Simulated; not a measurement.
## Single-point calculation of C2H2In

C2H2In, multiplicity 2, computed with UKS r2SCAN-D4/def2-TZVPP.

The geometry comes from this level: PBE0-D4/def2-TZVP.

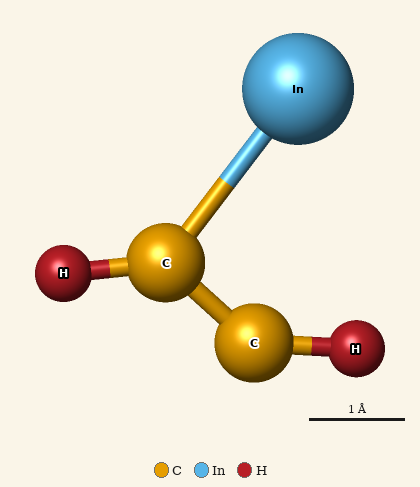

**Figure 1.** The structure as given in the input (ball-and-stick view, seen at a tilt). Sticks mark near contacts. Bond lengths as drawn: C–C 1.28 Å, C–H 1.08 to 1.09 Å and C–In 2.30 Å.

## Summary

| quantity | value |
| --- | --- |
| outcome | converged |
| total energy | −7279.2798 eV |
| mean-field energy | −7279.2580 eV |
| dispersion energy | −0.0219 eV |
| ⟨S²⟩ | 0.770 |
| SCF solution under orbital rotations | stable |
| hardware | 2 threads of Arm Neoverse V2, 23 GiB of memory available, shared host |
| wall time | 7 s (CPU time 13 s) |
| peak memory | 0.29 GiB |

## Input
```yaml
crystal:
  periodic: [false, false, false]
  atoms:
    - {symbol: C, position_ang: [-1.460303, -0.326276, -0.231164]}
    - {symbol: C, position_ang: [-0.249462, -0.668763, -0.452821]}
    - {symbol: In, position_ang: [0.661172, 1.363275, 0.140764]}
    - {symbol: H, position_ang: [-2.053988, 0.519293, 0.102697]}
    - {symbol: H, position_ang: [0.188790, -1.596956, -0.800264]}
basis:
  gaussian: {orbitals: def2-TZVPP}
magnetization: {spin_polarized: true, initial_magnetization: 1}
hamiltonian: {xc: r2scan, dispersion: d4}
```

Command:
```bash
dft run in.yaml --threads 2 --pin off --events-out ev --progress --plain --max-ram 4352MiB
```

## Output
```
Functional definition: r2SCAN
  name "r2SCAN"
  cite "Furness, Kaplan, Ning, Perdew & Sun, J. Phys. Chem. Lett. 11, 8208 (2020) doi:10.1021/acs.jpclett.0c02405"
  cite "Furness, Kaplan, Ning, Perdew & Sun, J. Phys. Chem. Lett. 11, 9248 (2020) doi:10.1021/acs.jpclett.0c03077"
  parent r2scan
  parameter k0 = 0.174
  parameter k1 = 0.065
  parameter a1 = 4.9479
  exchange = r2scan_x(k0 = k0, k1 = k1, a1 = a1)
  correlation = r2scan_c
866 factors; their error is unknown
mean field evaluation 1: about -7263.8737 eV, gradient 5.0e1 eV
mean field evaluation 2: about -7107.7683 eV, gradient 1.3e2 eV
mean field evaluation 4: about -7278.3753 eV, gradient 1.2e1 eV
mean field evaluation 8: about -7279.2643 eV, gradient 2.7e-1 eV
mean field evaluation 16: about -7279.2579 eV, gradient 5.6e-3 eV
mean field -7279.25794167 eV, -267.5077952982 hartree, gradient 5.3e-5 eV, S^2 0.770167; 1 other end points of the search recorded, 0 dependent functions left out
reference -7279.25796272 eV, -267.5077960717 hartree; 18, 17 occupied and 122, 123 virtual orbitals, 866 factors
Total energy: -7279.27983195 eV, -267.5085997512 hartree
```
